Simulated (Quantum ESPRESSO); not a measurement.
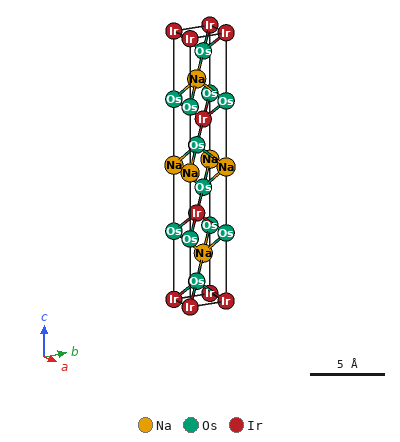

**Figure 1.** The structure (ball-and-stick view of the cell 3 times as large as that of the calculation, set on its symmetry axes, seen slightly off an axis). An atom can appear more than once, as a periodic image.

# Run report: NaIrOs2, band-structure run (part 1 of 2)

NaIrOs2 (R-3m, 4 atoms in the cell), computed with Kohn-Sham DFT of a periodic cell, vdW-DF3-opt1, PseudoDojo 0.4.1 SR LDA stringent, no spin polarisation (Quantum ESPRESSO 7.5).

The structure was made by swapping elements on the sites of another compound; it need not be a known phase.

### Output
```
This program is part of the open-source Quantum ESPRESSO suite
     for quantum simulation of materials; please cite
         "P. Giannozzi et al., J. Phys.:Condens. Matter 21 395502 (2009);
         "P. Giannozzi et al., J. Phys.:Condens. Matter 29 465901 (2017);
         "P. Giannozzi et al., J. Chem. Phys. 152 154105 (2020);
          URL
     in publications or presentations arising from this work. More details at

     IMPORTANT: XC functional enforced from input :
     Exchange-correlation= VDW-DF3-OPT1
                           (   1   4  45   0   3   0   0)
     Any further DFT definition will be discarded
     Please, verify this is what you really want

     Message from routine setup:
     using ibrav=0 with symmetry is DISCOURAGED, use correct ibrav instead

     G-vector sticks info
     --------------------
     sticks:   dense  smooth     PW     G-vecs:    dense   smooth      PW
     Sum        2271    2271    677                53055    53055    8685

     Using Slab Decomposition

     bravais-lattice index     =            0
     lattice parameter (alat)  =      12.2891  a.u.
     unit-cell volume          =     475.7069 (a.u.)^3
     number of atoms/cell      =            4
     number of atomic types    =            3
     number of electrons       =        58.00
     number of Kohn-Sham states=           39
     kinetic-energy cutoff     =      88.0000  Ry
     charge density cutoff     =     352.0000  Ry
     scf convergence threshold =      8.0E-10
     mixing beta               =       0.5000
     number of iterations used =            8  plain     mixing
     Exchange-correlation= VDW-DF3-OPT1
                           (   1   4  45   0   3   0   0)

     celldm(1)=  12.289092  celldm(2)=   0.000000  celldm(3)=   0.000000
     celldm(4)=   0.000000  celldm(5)=   0.000000  celldm(6)=   0.000000

     crystal axes: (cart. coord. in units of alat)
               a(1) = (   0.279606   0.161431   0.946446 )
               a(2) = (  -0.279606   0.161431   0.946446 )
               a(3) = (   0.000000  -0.322861   0.946446 )

     reciprocal axes: (cart. coord. in units 2 pi/alat)
               b(1) = (  1.788230  1.032435  0.352195 )
               b(2) = ( -1.788230  1.032435  0.352195 )
               b(3) = (  0.000000 -2.064870  0.352195 )

     PseudoPot. # 1 for Na read from file:
     Na.upf
     Pseudo is Norm-conserving, Zval =  9.0
     Generated using ONCVPSP code by D. R. Hamann
     Using radial grid of 1968 points,  4 beta functions with:
                l(1) =   0
                l(2) =   0
                l(3) =   1
                l(4) =   1

     PseudoPot. # 2 for Os read from file:
     Os.upf
     Pseudo is Norm-conserving + core correction, Zval = 16.0
     Generated using ONCVPSP code by D. R. Hamann
     Using radial grid of 1312 points,  8 beta functions with:
                l(1) =   0
                l(2) =   0
                l(3) =   1
                l(4) =   1
                l(5) =   2
                l(6) =   2
                l(7) =   3
                l(8) =   3

     PseudoPot. # 3 for Ir read from file:
     Ir.upf
     Pseudo is Norm-conserving + core correction, Zval = 17.0
     Generated using ONCVPSP code by D. R. Hamann
     Using radial grid of 1296 points,  8 beta functions with:
                l(1) =   0
                l(2) =   0
                l(3) =   1
                l(4) =   1
                l(5) =   2
                l(6) =   2
                l(7) =   3
                l(8) =   3

     atomic species   valence    mass     pseudopotential
     Na                9.00    22.98980     Na( 1.00)
     Os               16.00   190.23000     Os( 1.00)
     Ir               17.00   192.21700     Ir( 1.00)

     12 Sym. Ops., with inversion, found

   Cartesian axes

     site n.     atom                  positions (alat units)
         1        Na     tau(   1) = (   0.0000000  -0.0000000   1.4196694  )
         2        Os     tau(   2) = (   0.0000000  -0.0000000   0.7210547  )
         3        Os     tau(   3) = (   0.0000000  -0.0000000   2.1182841  )
         4        Ir     tau(   4) = (   0.0000000   0.0000000   0.0000000  )

     number of k points=    32  Fermi-Dirac smearing, width (Ry)=  0.0073
                       cart. coord. in units 2pi/alat
        k(    1) = (   0.0000000   0.0000000   0.0000000), wk =   0.0092593
        k(    2) = (   0.0000000  -0.3441449   0.0586991), wk =   0.0555556
        k(    3) = (   0.0000000  -0.6882899   0.1173982), wk =   0.0555556
        k(    4) = (  -0.0000000   1.0324348  -0.1760973), wk =   0.0277778
        k(    5) = (  -0.2980383  -0.1720725   0.1173982), wk =   0.0555556
        k(    6) = (  -0.2980383  -0.5162174   0.1760973), wk =   0.1111111
        k(    7) = (  -0.2980383   1.2045073  -0.1173982), wk =   0.1111111
        k(    8) = (  -0.2980383   0.8603624  -0.0586991), wk =   0.1111111
        k(    9) = (  -0.2980383   0.5162174   0.0000000), wk =   0.0555556
        k(   10) = (  -0.5960765  -0.3441449   0.2347964), wk =   0.0555556
        k(   11) = (  -0.5960765   1.3765798  -0.0586991), wk =   0.1111111
        k(   12) = (  -0.5960765   1.0324348   0.0000000), wk =   0.0555556
        k(   13) = (   0.8941148   0.5162174  -0.3521947), wk =   0.0277778
        k(   14) = (  -0.0000000   0.0000000   0.1760973), wk =   0.0185185
        k(   15) = (  -0.0000000  -0.3441449   0.2347964), wk =   0.0555556
        k(   16) = (  -0.0000000   1.3765798  -0.0586991), wk =   0.0555556
        k(   17) = (  -0.0000000   1.0324348   0.0000000), wk =   0.0555556
        k(   18) = (  -0.0000000   0.6882899   0.0586991), wk =   0.0555556
        k(   19) = (  -0.2980383  -0.1720725   0.2934956), wk =   0.0555556
        k(   20) = (  -0.2980383   1.5486523   0.0000000), wk =   0.1111111
        k(   21) = (  -0.2980383   1.2045073   0.0586991), wk =   0.1111111
        k(   22) = (  -0.2980383   0.8603624   0.1173982), wk =   0.1111111
        k(   23) = (   1.1921531   0.6882899  -0.2934956), wk =   0.0555556
        k(   24) = (   1.1921531   0.3441449  -0.2347964), wk =   0.1111111
        k(   25) = (   1.1921531  -0.0000000  -0.1760973), wk =   0.0555556
        k(   26) = (   0.8941148   0.5162174  -0.1760973), wk =   0.0555556
        k(   27) = (  -0.0000000   0.0000000   0.3521947), wk =   0.0185185
        k(   28) = (  -0.0000000   1.7207247   0.0586991), wk =   0.0555556
        k(   29) = (  -0.0000000   1.3765798   0.1173982), wk =   0.0555556
        k(   30) = (   1.4901913   0.8603624  -0.2347964), wk =   0.0555556
        k(   31) = (   1.4901913   0.5162174  -0.1760973), wk =   0.0555556
        k(   32) = (   0.0000000   0.0000000  -0.5282920), wk =   0.0092593

     Dense  grid:    53055 G-vectors     FFT dimensions: (  75,  75,  75)

     Initial potential from superposition of free atoms

     starting charge      57.9940, renormalised to      58.0000

     %%%%%%%%%%%%%%%%%%%%%%%%%%%%%%%%%%%%%%%%%%%%%%%%%%%%%%%%%%%%%%%%%%%%%%%%
     %                                                                      %
     % You are using vdW-DF, which was implemented by the Thonhauser group. %
     % Please cite the following two papers that made this development      %
     % possible and the two reviews that describe the various versions:     %
     %                                                                      %
     %   T. Thonhauser et al., PRL 115, 136402 (2015).                      %
     %   T. Thonhauser et al., PRB 76, 125112 (2007).                       %
     %   K. Berland et al., Rep. Prog. Phys. 78, 066501 (2015).             %
     %   D.C. Langreth et al., J. Phys.: Condens. Matter 21, 084203 (2009). %
     %                                                                      %
     % If you are calculating stress with vdW-DF, please also cite:         %
     %                                                                      %
     %   R. Sabatini et al., J. Phys.: Condens. Matter 24, 424209 (2012).   %
     %                                                                      %
     %%%%%%%%%%%%%%%%%%%%%%%%%%%%%%%%%%%%%%%%%%%%%%%%%%%%%%%%%%%%%%%%%%%%%%%%

     %%%%%%%%%%%%%%%%%%%%%%%%%%%%%%%%%%%%%%%%%%%%%%%%%%%%%%%%%%%%%%%%%%%%%%%%
     %                                                                      %
     %  vdW-DF NEWS:                                                        %
     %                                                                      %
     %  * vdW-DF3 is now available. DOI: 10.1021/acs.jctc.0c00471           %
     %    use with input_dft = 'vdW-DF3-opt1' or 'vdW-DF3-opt2'             %
     %                                                                      %
     %  * Unscreened and range-separated hybrid vdW-DF-cx functionals       %
     %    DOI: 10.1063/1.4986522 and 10.1088/1361-648X/ac2ad2               %
     %    use with input_dft = 'vdW-DF-cx0'    and 'vdW-DF-ahcx'            %
     %  * Unscreened and range-separated hybrid vdW-DF2-b86r functionals    %
     %    DOI: 10.1063/1.4986522 and DOI: 10.1103/PhysRevX.12.041003        %
     %    use with input_dft = 'vdW-DF2-br0' and 'vdW-DF2-ahbr'             %
     %                                                                      %
     %%%%%%%%%%%%%%%%%%%%%%%%%%%%%%%%%%%%%%%%%%%%%%%%%%%%%%%%%%%%%%%%%%%%%%%%

     Starting wfcs are   35 randomized atomic wfcs +    4 random wfcs

     Self-consistent Calculation

     iteration #  1     ecut=    88.00 Ry     beta= 0.50
     Davidson diagonalization with overlap
     ethr =  1.00E-02,  avg # of iterations =  4.9

     Threshold (ethr) on eigenvalues was too large:
     Diagonalizing with lowered threshold

     Davidson diagonalization with overlap
     ethr =  4.35E-04,  avg # of iterations =  1.5

     total energy              =    -727.03521479 Ry
     estimated scf accuracy    <       0.25055084 Ry

     iteration #  2     ecut=    88.00 Ry     beta= 0.50
     Davidson diagonalization with overlap
     ethr =  4.32E-04,  avg # of iterations =  2.6

     total energy              =    -726.96341402 Ry
     estimated scf accuracy    <       2.18529877 Ry

     iteration #  3     ecut=    88.00 Ry     beta= 0.50
     Davidson diagonalization with overlap
     ethr =  4.32E-04,  avg # of iterations =  2.0

     total energy              =    -727.16580157 Ry
     estimated scf accuracy    <       0.01484834 Ry

     iteration #  4     ecut=    88.00 Ry     beta= 0.50
     Davidson diagonalization with overlap
     ethr =  2.56E-05,  avg # of iterations =  2.4

     total energy              =    -727.16811301 Ry
     estimated scf accuracy    <       0.00314410 Ry

     iteration #  5     ecut=    88.00 Ry     beta= 0.50
     Davidson diagonalization with overlap
     ethr =  5.42E-06,  avg # of iterations =  3.2

     total energy              =    -727.16847013 Ry
     estimated scf accuracy    <       0.00123474 Ry

     iteration #  6     ecut=    88.00 Ry     beta= 0.50
     Davidson diagonalization with overlap
     ethr =  2.13E-06,  avg # of iterations =  1.3

     total energy              =    -727.16860111 Ry
     estimated scf accuracy    <       0.00002397 Ry

     iteration #  7     ecut=    88.00 Ry     beta= 0.50
     Davidson diagonalization with overlap
     ethr =  4.13E-08,  avg # of iterations =  1.3

     total energy              =    -727.16860358 Ry
     estimated scf accuracy    <       0.00000140 Ry

     iteration #  8     ecut=    88.00 Ry     beta= 0.50
     Davidson diagonalization with overlap
     ethr =  2.42E-09,  avg # of iterations =  2.0

     total energy              =    -727.16860368 Ry
     estimated scf accuracy    <       0.00000024 Ry

     iteration #  9     ecut=    88.00 Ry     beta= 0.50
     Davidson diagonalization with overlap
     ethr =  4.20E-10,  avg # of iterations =  1.0

     total energy              =    -727.16860371 Ry
     estimated scf accuracy    <          6.6E-09 Ry

     iteration # 10     ecut=    88.00 Ry     beta= 0.50
     Davidson diagonalization with overlap
     ethr =  1.14E-11,  avg # of iterations =  2.0

     End of self-consistent calculation

          k = 0.0000 0.0000 0.0000 (  6623 PWs)   bands (ev):

   -77.5983 -70.1504 -70.1502 -35.2495 -34.2889 -34.2619 -34.2619 -29.4614
   -29.4614 -29.4409 -29.4409 -29.4122 -29.3719  -8.0331  -7.9426  -7.9426
     7.6351  10.6542  10.6542  10.8432  11.3028  11.3028  11.3278  13.7306
    13.7306  13.9026  15.2637  15.2637  16.2166  16.2166  16.2924  16.9232
    17.4390  17.4390  25.1356  26.2833  26.8540  27.0830  27.1571

          k = 0.0000-0.3441 0.0587 (  6639 PWs)   bands (ev):

   -77.5982 -70.1503 -70.1501 -35.2489 -34.2909 -34.2683 -34.2645 -29.4622
   -29.4620 -29.4538 -29.4421 -29.4027 -29.3750  -8.0312  -7.9538  -7.9452
     8.1694  10.6280  10.7873  10.8300  11.1742  11.6410  12.1416  13.2273
    13.8585  13.9797  15.0946  15.5440  15.7384  16.1393  16.3826  16.7947
    17.3594  17.7568  23.7384  24.7661  25.7412  25.8712  26.4306

          k = 0.0000-0.6883 0.1174 (  6630 PWs)   bands (ev):

   -77.5978 -70.1501 -70.1498 -35.2477 -34.2953 -34.2808 -34.2696 -29.4767
   -29.4641 -29.4587 -29.4441 -29.3938 -29.3788  -8.0273  -7.9758  -7.9502
     9.4522  10.3936  11.0517  11.0588  11.8184  12.5520  12.5729  13.2280
    14.1500  14.3103  14.4055  15.0669  15.6795  15.7556  16.3322  16.6708
    17.1200  18.9690  19.6158  21.7259  23.3708  25.5238  25.6221

          k =-0.0000 1.0324-0.1761 (  6654 PWs)   bands (ev):

   -77.5976 -70.1500 -70.1497 -35.2471 -34.2980 -34.2864 -34.2722 -29.4880
   -29.4653 -29.4554 -29.4450 -29.3971 -29.3748  -8.0254  -7.9867  -7.9528
    10.1186  10.4044  11.1982  11.5362  11.9364  12.7980  13.3861  13.4342
    13.5699  14.1359  14.4277  15.2431  15.3243  16.0115  16.7209  16.7644
    17.1241  17.4821  18.4667  21.0863  22.1587  24.1292  25.4088

          k =-0.2980-0.1721 0.1174 (  6628 PWs)   bands (ev):

   -77.5982 -70.1503 -70.1501 -35.2489 -34.2909 -34.2683 -34.2645 -29.4624
   -29.4621 -29.4536 -29.4422 -29.4022 -29.3754  -8.0312  -7.9538  -7.9452
     8.2066  10.6227  10.7850  10.8314  11.1506  11.6320  12.0262  13.2486
    13.8550  13.9938  15.1792  15.4661  15.6776  16.0326  16.5537  17.0922
    17.3793  17.6322  23.9175  24.3428  25.1585  25.7539  26.7179

          k =-0.2980-0.5162 0.1761 (  6629 PWs)   bands (ev):

   -77.5979 -70.1502 -70.1499 -35.2480 -34.2939 -34.2771 -34.2692 -29.4718
   -29.4605 -29.4589 -29.4478 -29.3917 -29.3810  -8.0283  -7.9683  -7.9511
     9.1610  10.7073  10.8581  11.0003  11.1222  12.4367  12.6349  13.0991
    13.9551  14.1910  15.0192  15.0880  15.5367  15.9986  16.3643  16.5079
    17.0712  18.9607  21.1260  22.0438  23.4252  24.8608  26.6851

          k =-0.2980 1.2045-0.1174 (  6639 PWs)   bands (ev):

   -77.5976 -70.1500 -70.1498 -35.2471 -34.2971 -34.2848 -34.2748 -29.4835
   -29.4655 -29.4534 -29.4527 -29.3915 -29.3789  -8.0254  -7.9810  -7.9585
    10.2993  10.6467  11.1060  11.3272  11.5846  12.7017  13.2600  13.5114
    13.7230  14.2538  14.6297  15.2498  15.6082  15.6552  15.9467  16.4430
    17.6582  17.8172  19.7594  20.8644  21.2770  24.1131  24.6487

          k =-0.2980 0.8604-0.0587 (  6631 PWs)   bands (ev):

   -77.5976 -70.1500 -70.1498 -35.2471 -34.2971 -34.2848 -34.2748 -29.4825
   -29.4657 -29.4539 -29.4526 -29.3909 -29.3799  -8.0254  -7.9810  -7.9585
    10.3009  10.6365  11.1111  11.3319  11.6643  12.4867  13.3126  13.4935
    13.9627  14.1083  14.4441  15.4248  15.5103  15.7251  15.9367  16.4961
    17.9055  18.3648  19.1977  20.0280  21.3921  23.9216  25.6092

          k =-0.2980 0.5162 0.0000 (  6628 PWs)   bands (ev):

   -77.5979 -70.1502 -70.1499 -35.2480 -34.2939 -34.2771 -34.2692 -29.4713
   -29.4604 -29.4594 -29.4475 -29.3927 -29.3804  -8.0283  -7.9683  -7.9511
     9.0961  10.7595  10.9057  10.9883  11.1375  12.4353  12.8259  12.9003
    13.9144  14.2082  14.8573  15.2239  15.4060  16.2993  16.3200  16.6452
    17.4740  17.9712  21.5474  21.7342  23.6490  24.3817  27.3252

          k =-0.5961-0.3441 0.2348 (  6627 PWs)   bands (ev):

   -77.5978 -70.1502 -70.1498 -35.2477 -34.2953 -34.2807 -34.2696 -29.4765
   -29.4630 -29.4595 -29.4453 -29.3899 -29.3821  -8.0274  -7.9759  -7.9502
     9.5943  10.3985  10.8667  11.0621  11.7444  12.1515  12.5163  13.6070
    14.2260  14.2756  14.8107  15.3431  15.4735  15.5914  16.5081  16.5399
    17.2756  18.8591  19.5740  21.3037  22.4167  26.1818  26.8774

          k =-0.5961 1.3766-0.0587 (  6626 PWs)   bands (ev):

   -77.5976 -70.1500 -70.1497 -35.2471 -34.2971 -34.2848 -34.2748 -29.4825
   -29.4657 -29.4540 -29.4535 -29.3880 -29.3818  -8.0254  -7.9810  -7.9585
    10.3500  10.6480  11.0317  11.3097  11.5723  12.3918  13.2322  13.6067
    13.8557  14.4244  14.8486  15.4859  15.5870  15.7629  16.0812  16.4317
    17.0200  18.1506  18.9923  20.3625  21.4928  25.0783  25.7818

          k =-0.5961 1.0324 0.0000 (  6630 PWs)   bands (ev):
```

Run time: the vdW-DF3-opt1 band structure behind this (4 atoms in its input) took 17 min (wall time) on one thread of Intel Xeon Platinum 8259CL (Skylake/Cascade Lake). The host was shared with other jobs, which can slow a run.
